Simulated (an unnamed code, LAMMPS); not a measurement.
# Glassy 79SiO2-9CaO-9Li2O-2NiO (mol %) (124 atoms) in motion

Aim: follow glassy 79SiO2-9CaO-9Li2O-2NiO (mol %) (124 atoms) for a short time with forces from DFT, then look at structure and electrons in the last frame.

Main program and level: unnamed code; Kohn-Sham DFT, PBE, PAW (set soft_2), plane waves.

## (1) The starting structure

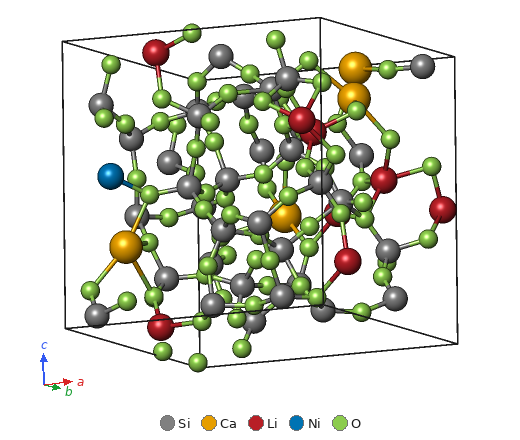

The cell as given, slightly off an axis (silicon grey, calcium orange, lithium red, nickel blue, oxygen green). Bonds to atoms that aren't drawn are left out.

The cell holds 124 atoms: 34 Si, 4 Ca, 8 Li, 1 Ni and 77 O. Cell: a = 11.730 Å, b = 11.730 Å, c = 11.730 Å, α = 90.0°, β = 90.0°, γ = 90.0°. 124 atoms (34 Si, 4 Ca, 8 Li, 1 Ni, 77 O) placed at random at 2.37 g/cm³, melted at 4000 K for 10 ps at fixed volume with the Morse and Coulomb pair potential with partial charges (Pedone, Malavasi, Menziani, Cormack and Segre, J. Phys. Chem. B 110, 11780 (2006)). Quenched from 4000 K to 300 K at 10 K/ps and fixed volume, held 10 ps at zero pressure.

Limits known from the start: The quench rate of 10 K/ps is orders of magnitude faster than experiment, which tends to freeze in extra defects. The network of bonds at the start is that of the classical potential that made the cell. Without a Hubbard term or exact exchange, open shells on Ni are likely too delocalised. The Brillouin zone is sampled at Γ only, in a cell whose shortest periodic width is 12 Å.

## (2) The classical run that made the cell

A classical potential makes the cell, at a small fraction of what the same run would cost in DFT.

This step: classical MD, Morse and Coulomb pair potential with partial charges (Pedone, Malavasi, Menziani, Cormack and Segre, J. Phys. Chem. B 110, 11780 (2006)) (LAMMPS 22 Jul 2025 - Update 4).

in.lmp reads:

```
# melt-quench of Si34Ca4Li8Ni1O77
units metal
atom_style charge
boundary p p p
region box block 0 11.9937 0 11.9937 0 11.9937
create_box 5 box
mass 1 28.0850   # Si
mass 2 40.0780   # Ca
mass 3 6.9400   # Li
mass 4 58.6934   # Ni
mass 5 15.9990   # O
create_atoms 1 random 34 350975 NULL overlap 1.5 maxtry 2000
create_atoms 2 random 4 350982 NULL overlap 1.5 maxtry 2000
create_atoms 3 random 8 350989 NULL overlap 1.5 maxtry 2000
create_atoms 4 random 1 350996 NULL overlap 1.5 maxtry 2000
create_atoms 5 random 77 351003 NULL overlap 1.5 maxtry 2000
pair_style hybrid/overlay pedone 5.5 coul/long 8.0
pair_coeff * * coul/long
pair_coeff 1 5 pedone 0.340554 2.006700 2.100000 1   # Si-O
pair_coeff 2 5 pedone 0.030211 2.241334 2.923245 5   # Ca-O
pair_coeff 3 5 pedone 0.001114 3.429506 2.681360 1   # Li-O
pair_coeff 4 5 pedone 0.029356 2.679137 2.500754 3   # Ni-O
pair_coeff 5 5 pedone 0.042395 1.379316 3.618701 22   # O-O
set type 1 charge 2.4
set type 2 charge 1.2
set type 3 charge 0.6
set type 4 charge 1.2
set type 5 charge -1.2
kspace_style pppm 1.0e-4
neigh_modify delay 0 every 1 check yes
thermo_style custom step time temp pe press density
thermo_modify norm yes
timestep 0.002
thermo 100
# [... 15 lines left out ...]
fix md all nvt temp 4000 300 0.2
run 185000 post no
unfix md
thermo 1666
fix md all npt temp 300 300 0.2 iso 0 0 2
run 5000 post no
unfix md
write_dump all custom glass.dump id type xs ys zs modify sort id
```

Started as:

```
$ lmp -in in.lmp -log none -nocite
```

Numbers of over 12 decimals in the logs are rounded to 6 here.

What it wrote:

```text
LAMMPS (22 Jul 2025 - Update 4)
Created orthogonal box = (0 0 0) to (11.9937 11.9937 11.9937)
Created 34 atoms
Created 4 atoms
Created 8 atoms
Created 1 atoms
Created 77 atoms
PPPM initialization ...
  G vector (1/distance) = 0.37352615
  grid = 12 12 12
  estimated relative force accuracy = 9.0640778e-05
   Step          Time           Temp          PotEng         Press         Density
         0   0              0             -2.0644123      498893.89      2.368977
        86   0.172          0             -15.456033     -32269.813      2.368977
Loop for 86 steps with 124 atoms
Minimization stats:
  Stopping criterion = energy tolerance
  Energy initial, next-to-last, final =
     -2.06441225643007  -15.4551077942249  -15.4560330279495
  Force two-norm initial, final = 335.69248 1.6408129
  Iterations, force evaluations = 86 98
   Step          Time           Temp          PotEng         Press         Density
         0   0              4000          -15.456033      7102.3523      2.368977
       500   1              1982.3656     -15.29425       34033.317      2.368977
      1000   2              1799.7143     -15.298905     -27769.171      2.368977
Loop for 1000 steps with 124 atoms
   Step          Time           Temp          PotEng         Press         Density
      1000   2              1799.7143     -15.298905     -27769.171      2.368977
      1666   3.332          4075.8652     -14.876738     -2263.1849      2.368977
      2499   4.998          3455.2713     -14.900396      23696.599      2.368977
      3332   6.664          4492.8747     -14.884898      3004.3584      2.368977
      4165   8.33           4072.0529     -14.955329      19262.32       2.368977
      4998   9.996          3804.7338     -14.945009      40565.77       2.368977
      5831   11.662         3949.9353     -14.912889     -14566.084      2.368977
[... 1 line left out ...]
Loop for 5000 steps with 124 atoms
   Step          Time           Temp          PotEng         Press         Density
[... 12 lines left out ...]
Loop for 185000 steps with 124 atoms
   Step          Time           Temp          PotEng         Press         Density
[... 1 line left out ...]
    191590   383.18         304.01723     -15.604564      6152.0461      2.5605076
    193256   386.512        298.94347     -15.609102     -6941.7379      2.5023412
    194922   389.844        304.88456     -15.609045      2954.7845      2.5314593
    196000   392            303.2884      -15.604452      1301.7334      2.5326356
Loop for 5000 steps with 124 atoms
```

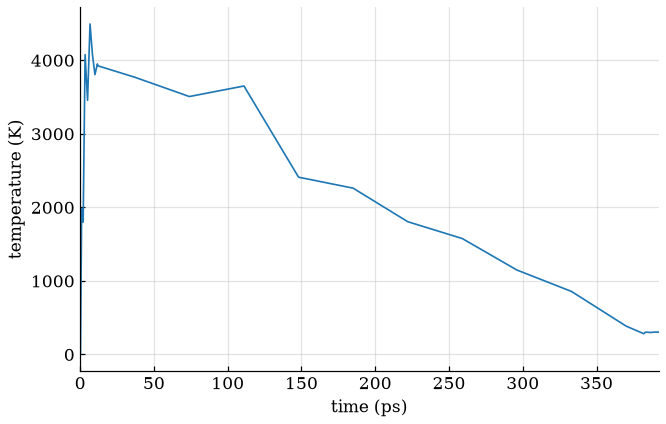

Temperature against time.

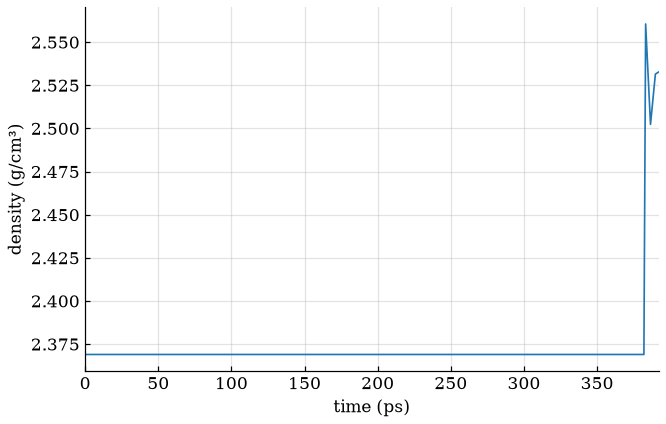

Density against time.

## (3) Dynamics started at 300 K

A Nosé–Hoover thermostat steers the temperature while disturbing the dynamics little. The time step is 1.0 fs.

input.yaml reads:

```yaml
crystal:
  lattice:
    - [11.72958, 0.0, 0.0]
    - [0.0, 11.72958, 0.0]
    - [0.0, 0.0, 11.72958]
  atoms:
    - { symbol: Si, position: [0.49517, 0.1494, 0.0604] }
    - { symbol: Si, position: [0.41666, 0.38067, 0.96495] }
    - { symbol: Si, position: [0.07715, 0.13609, 0.78978] }
    - { symbol: Si, position: [0.53633, 0.15339, 0.31963] }
    - { symbol: Si, position: [0.97376, 0.81143, 0.94257] }
    - { symbol: Si, position: [0.65993, 0.95192, 0.67744] }
    - { symbol: Si, position: [0.78603, 0.41056, 0.0557] }
    - { symbol: Si, position: [0.4592, 0.13125, 0.72095] }
    - { symbol: Si, position: [0.18942, 0.67681, 0.50088] }
    - { symbol: Si, position: [0.41094, 0.53284, 0.18894] }
    - { symbol: Si, position: [0.15654, 0.45831, 0.22293] }
    - { symbol: Si, position: [0.30743, 0.7586, 0.88704] }
    - { symbol: Si, position: [0.12147, 0.8573, 0.33085] }
    - { symbol: Si, position: [0.89856, 0.18446, 0.45954] }
    - { symbol: Si, position: [0.26235, 0.50009, 0.80382] }
    - { symbol: Si, position: [0.75433, 0.00576, 0.30623] }
    - { symbol: Si, position: [0.37343, 0.50336, 0.55552] }
    - { symbol: Si, position: [0.79549, 0.53654, 0.44916] }
    - { symbol: Si, position: [0.06329, 0.38582, 0.70852] }
    - { symbol: Si, position: [0.63653, 0.33366, 0.82666] }
    - { symbol: Si, position: [0.04485, 0.45648, 0.4492] }
    - { symbol: Si, position: [0.01203, 0.76548, 0.68194] }
    - { symbol: Si, position: [0.27349, 0.87868, 0.12324] }
    - { symbol: Si, position: [0.61347, 0.52091, 0.64433] }
    - { symbol: Si, position: [0.86255, 0.75354, 0.30102] }
    - { symbol: Si, position: [0.26276, 0.97402, 0.7291] }
    - { symbol: Si, position: [0.10497, 0.03541, 0.0405] }
    - { symbol: Si, position: [0.3579, 0.24486, 0.49658] }
    - { symbol: Si, position: [0.96385, 0.60754, 0.10671] }
    - { symbol: Si, position: [0.76289, 0.15107, 0.07006] }
    - { symbol: Si, position: [0.63035, 0.40425, 0.27734] }
    - { symbol: Si, position: [0.81114, 0.11526, 0.81855] }
    [... 86 atom lines left out ...]
    - { symbol: O, position: [0.04955, 0.09382, 0.14064] }
    - { symbol: O, position: [0.11348, 0.41148, 0.34641] }
    - { symbol: O, position: [0.78744, 0.07665, 0.95154] }
    - { symbol: O, position: [0.26896, 0.79765, 0.01731] }
    - { symbol: O, position: [0.88379, 0.66935, 0.19875] }
    - { symbol: O, position: [0.84326, 0.05113, 0.39766] }
magnetization:
  spin_polarized: true
kpoints:
  mp_grid: { grid: [1, 1, 1] }
hamiltonian:
  xc: pbe
scf:
  occupations: { method: fermi_dirac, width: 0.025 }
output:
  forces: true
md:
  timestep: 1.0
  n_steps: 67
  ensemble: nvt_nose_hoover
  temperature: 300
  initial_velocities: maxwell_boltzmann
  seed: 6251
```

Started as:

```
$ dft run input.yaml --threads 8 --pin off --max-ram 15872MiB --backend cpu --events-out ev --progress --plain --runs-dir out
```

What it wrote:

```text
Warning: md: disabling space-group detection — thermal motion breaks the input geometry's symmetry, so no spatial operation reduces the k-mesh or symmetrises the density; time reversal is kept, so that k and −k are solved as one point where they differ and the mesh holds both, and exact exchange and, on two spinor components, a DFT+U term hold to it where the run has them: [...]
Engine: dft, aarch64-unknown-linux-gnu
Pseudopotentials: kind: paw
Pseudopotential: Si, paw, valence charge 4, recommended cutoff 420 eV (normal), Si.paw
Pseudopotential: Ca, paw, valence charge 10, recommended cutoff 420 eV (normal), Ca.paw
Pseudopotential: Li, paw, valence charge 3, recommended cutoff 420 eV (normal), Li.paw
Pseudopotential: Ni, paw, valence charge 18, recommended cutoff 420 eV (normal), Ni.paw
Pseudopotential: O, paw, valence charge 6, recommended cutoff 420 eV (normal), O.paw
Functional definition: PBE
  parameter kappa = 0.804
  parameter beta = 0.066725
  exchange = pbe_x(kappa = kappa, mu = beta*pi^2/3)
  correlation = pbe_c(beta = beta)
Crystal: 124 atoms, lattice volume = 1613.791 Å³
Basis set: ecut = 420 eV, 31463 PW (Γ), exchange–correlation on 160×160×160 points (8 copies of the dense FFT grid, shifted against one another)
Bands: 465, of which v1, the nominal top of the filled ones, is band 340 counted from 1 (339 counted from 0)
Symmetry: 1 space group operations
k-points: 1
Non-local potential: Si, projectors of the file, l = 0: 2, l = 1: 2, l = 2: 2
Non-local potential: Ca, projectors of the file, l = 0: 3, l = 1: 2, l = 2: 2
Non-local potential: Li, projectors of the file, l = 0: 3, l = 1: 2, l = 2: 1
Non-local potential: Ni, projectors of the file, l = 0: 3, l = 1: 2, l = 2: 3, l = 3: 1
Non-local potential: O, projectors of the file, l = 0: 2, l = 1: 2, l = 2: 1
PAW form: soft (Blöchl's): semilocal exchange-correlation on the pseudo side does not see the compensation charge
PAW one-centre angular grid: Si, 110 points (default); XC on 64 Gauss nodes
PAW one-centre angular grid: Ca, 110 points (default); XC on 64 Gauss nodes
PAW one-centre angular grid: Li, 110 points (default); XC on 64 Gauss nodes
PAW one-centre angular grid: Ni, 590 points (default); XC on 64 Gauss nodes
PAW one-centre angular grid: O, 110 points (default); XC on 64 Gauss nodes
Initial density: superposition of atomic densities (chi_scale 0.1, normalization cell, long waves 2 % of neutral atoms (reshape's long-wave potential 1.02 eV rms, cloud 2.42 Å wide))
Starting moments: Σ|m| = 2 μB on 1 of 124 sites
Initial wavefunctions: pseudopotential atomic-orbital guess
Functional: x = pbe(κ = 0.804, μ = 0.219515), c = pbe(β = 0.066725)
SCF iter   1: F=—  HF=-80290.899410 eV  |F-HF|=—  |Δ(HF+E_count)|=         —  Δρ=8.67e-2 (↑8.67e-2 ↓6.17e-2)  dr2=4.73e2  dr2_m=7.54e0  M=-0.058 μB ∫|m|=0.190 μB  β_m=0.30  ethr=3.10e-3  ⟨swp⟩=8.0  Hψ=4668  notcnv=0  defer=200
preconditioner: auto → Resta (q_TF=auto, 2.362 Å⁻¹)  ε∞=3.2  [insulator: Δε(μ)=0.067 eV  Ē_g=15.629 eV  σ=0.025 eV  W_gap=0.59  n_scr=364 (ndim 8)  ℏωp=23.1 eV  f_vac=0.042  D(μ)=25.66/eV (n_scr^D=146)  ε∞_Penn≈3.2]
spin=Collinear: Resta preconditioning applied to the charge; magnetization (m = ρ↑ − ρ↓) channel mixes plain (no charge-response kernel on spin).
SCF iter   2: F=—  HF=-80206.006490 eV  |F-HF|=—  |Δ(HF+E_count)|=    8.49e1  Δρ=3.47e-2 (↑3.47e-2 ↓3.23e-2)  dr2=8.28e1  dr2_m=5.63e-1  M=-2.000 μB ∫|m|=2.067 μB  β_m=1.00  ethr=3.10e-3  ⟨swp⟩=3.0  Hψ=1832  notcnv=0  defer=224
SCF iter   3: F=—  HF=-80187.485385 eV  |F-HF|=—  |Δ(HF+E_count)|=    1.85e1  Δρ=3.31e-2 (↑3.31e-2 ↓2.10e-2)  dr2=4.95e1  dr2_m=2.91e0  M=-0.225 μB ∫|m|=1.246 μB  β_m=0.30  ethr=3.10e-3  ⟨swp⟩=3.0  Hψ=2148  notcnv=0  defer=228
[...]
md step    11: t =    11.00 fs  T =   609.4 K  F+E_penalty+E_count = -80185.64997575 eV  E_kin = 9.688652 eV  conserved = -80175.90664922 eV  (4 SCF iters)
md step    13: t =    13.00 fs  T =   574.9 K  F+E_penalty+E_count = -80185.12830515 eV  E_kin = 9.139688 eV  conserved = -80175.90178620 eV  (4 SCF iters)
md step    15: t =    15.00 fs  T =   536.1 K  F+E_penalty+E_count = -80184.54537809 eV  E_kin = 8.523748 eV  conserved = -80175.89821411 eV  (4 SCF iters)
md step    17: t =    17.00 fs  T =   507.0 K  F+E_penalty+E_count = -80184.12103054 eV  E_kin = 8.061335 eV  conserved = -80175.89675346 eV  (4 SCF iters)
md step    19: t =    19.00 fs  T =   493.1 K  F+E_penalty+E_count = -80183.94301835 eV  E_kin = 7.840432 eV  conserved = -80175.89742733 eV  (4 SCF iters)
md step    21: t =    21.00 fs  T =   491.7 K  F+E_penalty+E_count = -80183.96701816 eV  E_kin = 7.817122 eV  conserved = -80175.89928138 eV  (4 SCF iters)
md step    23: t =    23.00 fs  T =   495.4 K  F+E_penalty+E_count = -80184.07733270 eV  E_kin = 7.876571 eV  conserved = -80175.90087088 eV  (4 SCF iters)
md step    25: t =    25.00 fs  T =   498.2 K  F+E_penalty+E_count = -80184.17468420 eV  E_kin = 7.920440 eV  conserved = -80175.90116516 eV  (5 SCF iters)
[...]
md step    59: t =    59.00 fs  T =   490.4 K  F+E_penalty+E_count = -80185.15921537 eV  E_kin = 7.796190 eV  conserved = -80175.90197158 eV  (4 SCF iters)
md step    61: t =    61.00 fs  T =   473.2 K  F+E_penalty+E_count = -80184.94217322 eV  E_kin = 7.523581 eV  conserved = -80175.89964992 eV  (5 SCF iters)
md step    63: t =    63.00 fs  T =   472.3 K  F+E_penalty+E_count = -80184.98277395 eV  E_kin = 7.508788 eV  conserved = -80175.89982004 eV  (4 SCF iters)
md step    65: t =    65.00 fs  T =   487.2 K  F+E_penalty+E_count = -80185.27768195 eV  E_kin = 7.745997 eV  conserved = -80175.90277742 eV  (4 SCF iters)
md step    67: t =    67.00 fs  T =   507.2 K  F+E_penalty+E_count = -80185.65644644 eV  E_kin = 8.064699 eV  conserved = -80175.90685178 eV  (9 SCF iters)
SCF converged after 9 iterations
Magnetization: -2.0000 μB (339.0000 up, 341.0000 down)
Absolute magnetization: 2.1138 μB (∫|ρ↑−ρ↓|, with the PAW one-centre terms)
Spin contamination: 0.0027 ħ² per cell (⟨S²⟩ above its minimum at these occupations)
Per-site moments (μB) at R_I (Å): [(9.20609869380203e-7, 0.642818), (2.40064500054803e-7, 0.631606), (-0.000122761, 0.667318), (5.339237765525101e-6, 0.668330), (4.358526174870192e-7, 0.643496), [...]
Free energy (F): -80185.656446 eV
Harris-Foulkes:  -80185.656446 eV  (|F-HF|=3.53e-8)
Internal energy: -80185.656446 eV  (E = F + TS)
E sigma→0 (E₀):  -80185.656446 eV
Fermi energy:    5.345347 eV
--- Per-component energies (eV) ---
  E_band       = -4253.145217
  E_kinetic    = 16825.040508
  E_local      = -50741.437174  (includes V_loc(G=0)·N_el)
  E_nonlocal   = 5146.314144
  E_hartree    = 19074.881624
  E_xc         = -8341.369805
  E_vxc        = -9829.712387  (∫ρ·V_xc dr)
  E_paw        = -34910.140510  (= ΣΔE_a)
  E_vpaw       = -3803.303053  (= ΣTr[D̂ρ^β])
  E_aug_tail   = 0.196795  (compensation charges beyond the density's cutoff)
  E_ewald      = -27239.142029
  E_smearing   = -0.000000  (= −TS)
  E_closure    = -0.000000  (closes the sum)
  Σ components = -80185.656446   (vs F -80185.656446, Δ=0.00e0)
--- Forces (eV/Å), atoms counted from 1 ---
  atom   1  Si    -2.34077891     0.38517444     2.43180958
  atom   2  Si    -2.05062024    -3.73214452    -2.15500470
  atom   3  Si     0.39759758     1.10865963    -1.07764052
  atom   4  Si    -2.63947929    -0.48303812     0.06960746
  atom   5  Si     1.07865405    -0.37516904    -2.21537138
  atom   6  Si     0.81436274    -2.46728009     1.66748503
  atom   7  Si    -0.64745406    -0.05660341    -1.66887191
  atom   8  Si    -0.02015419    -1.49420855     2.34033808
  atom   9  Si     1.44856387     1.67576573     0.61983973
  atom  10  Si    -2.82339882    -1.01358525     0.08551172
  atom  11  Si    -0.74915729     0.61168354     2.38922266
  atom  12  Si     1.24572621     1.68502045     0.19855794
  atom  13  Si     1.89989174    -0.26494387     0.61700935
  atom  14  Si     1.76276833     1.92473918     0.58827811
[...]
atom 123  O      0.14634152    -0.61508971    -1.45907917
  atom 124  O     -0.81058695    -0.35729425    -0.44307784
  max |Σ_I F_I| component: 6.80e-5 eV/Å
--- MD trajectory: 67 steps, t = 0.0 → 67.0 fs ---
  final state: T = 507.2 K   F+E_penalty+E_count = -80185.65644644 eV   E_kin = 8.064699 eV
  conserved energy: peak-to-peak 2.795e-2 eV (2.254e-4 eV/atom) over 67.0 fs
```

Wall time 14 min (8 threads of Arm Neoverse V2, shared host); peak memory 4.3 GiB.

The program notes that it switched symmetry off.

Rows from the run:

| time (fs) | T (K) | potential (meV/atom) | conserved (meV/atom) |
| --- | --- | --- | --- |
| 0.0 | 300 | 0.0 | 0.00 |
| 4.0 | 468 | -21.7 | -0.16 |
| 9.0 | 621 | -41.6 | -0.21 |
| 13.0 | 575 | -36.1 | -0.13 |
| 18.0 | 498 | -27.0 | -0.09 |
| 22.0 | 493 | -27.1 | -0.12 |
| 27.0 | 499 | -28.9 | -0.12 |
| 31.0 | 509 | -31.2 | -0.12 |
| 36.0 | 511 | -32.9 | -0.17 |
| 40.0 | 457 | -27.1 | -0.10 |
| 45.0 | 468 | -29.7 | -0.12 |
| 49.0 | 522 | -37.7 | -0.16 |
| 54.0 | 541 | -41.5 | -0.17 |
| 58.0 | 502 | -37.6 | -0.15 |
| 63.0 | 472 | -34.9 | -0.12 |
| 67.0 | 507 | -40.3 | -0.17 |

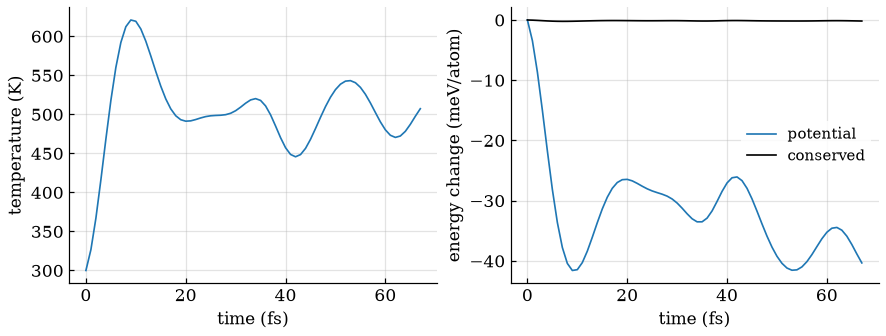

Temperature and energies against time.

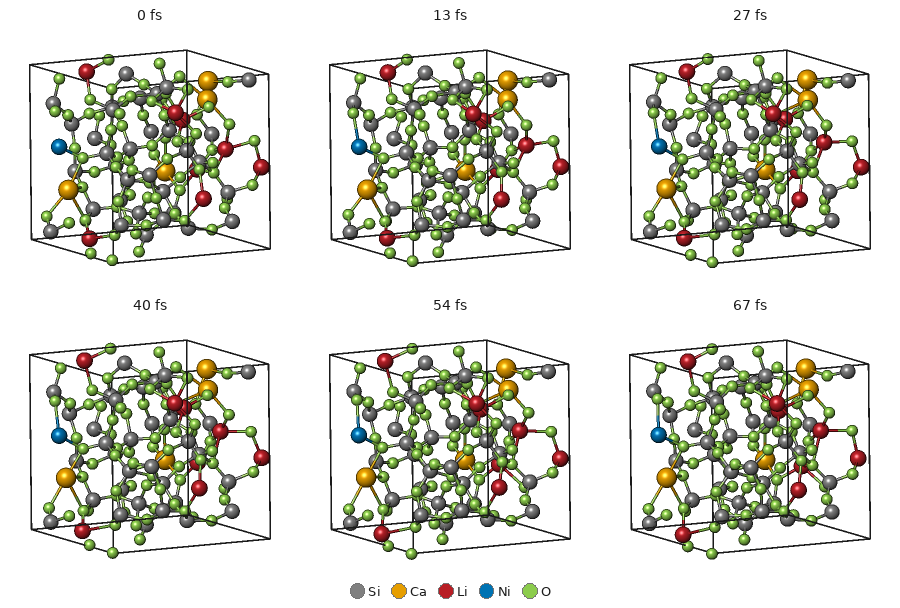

6 frames of the run. Bonds to atoms that aren't drawn are left out.

Mean square displacement from the first frame to the last: Si 0.026 Å², Ca 0.035 Å², Li 0.41 Å², Ni 0.081 Å², O 0.053 Å².

The mean square displacement by time lag:

```csv
time lag (fs),Ca (Å²),Li (Å²),Ni (Å²),O (Å²),Si (Å²)
1.0,1.9e-5,2.3e-4,2.3e-5,7.7e-5,4.5e-5
5.0,4.7e-4,0.00567,5.7e-4,0.00189,0.00112
9.0,0.00148,0.0177,0.00190,0.00574,0.00343
13.0,0.00300,0.0350,0.00402,0.0109,0.00647
17.0,0.00496,0.0557,0.00696,0.0164,0.00957
21.0,0.00728,0.0784,0.0107,0.0217,0.0122
25.0,0.00992,0.102,0.0152,0.0264,0.0140
29.0,0.0128,0.126,0.0204,0.0308,0.0151
34.0,0.0167,0.156,0.0276,0.0357,0.0158
```

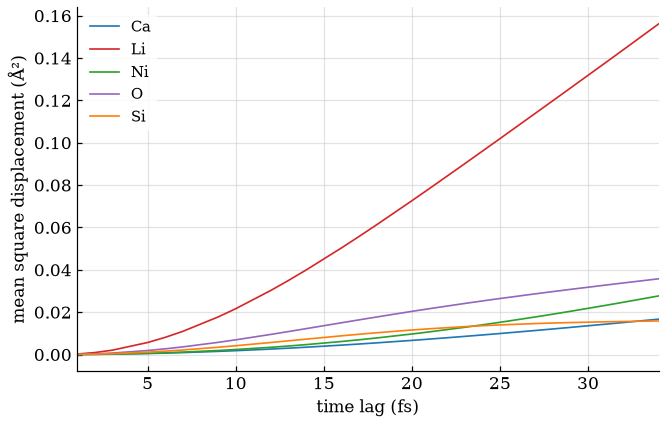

Mean square displacement, plotted against time lag.

Over the second half of 67 fs the temperature averages 496 K with swings of 29 K r.m.s. The conserved energy stays within 0.23 meV/atom, peak to peak. From first frame to last Li has the largest mean square displacement, 0.41 Å² at the end; the farthest move is 1.14 Å. The mean temperature of 496 K lies well off the 300 K of the input, so the thermostat hasn't yet brought the run to equilibrium. The count of bonds goes from 187 in the first frame to 189 in the last, by one set of cutoffs: 2 pairs passed out of them and 4 came within. The run spans 0.07 ps, too short for its means to be equilibrium values.

[end of part 1 of 3]

[Logs are printed without paths, hosts, clocks, repeated set-up lines and the standing remarks that a program may print on its own settings, such as how far it seeks lower states.]

[Hosts, paths, dates, database ids (printed as entryN), source tags and the programs' standing remarks are cut or masked in the printed files.]
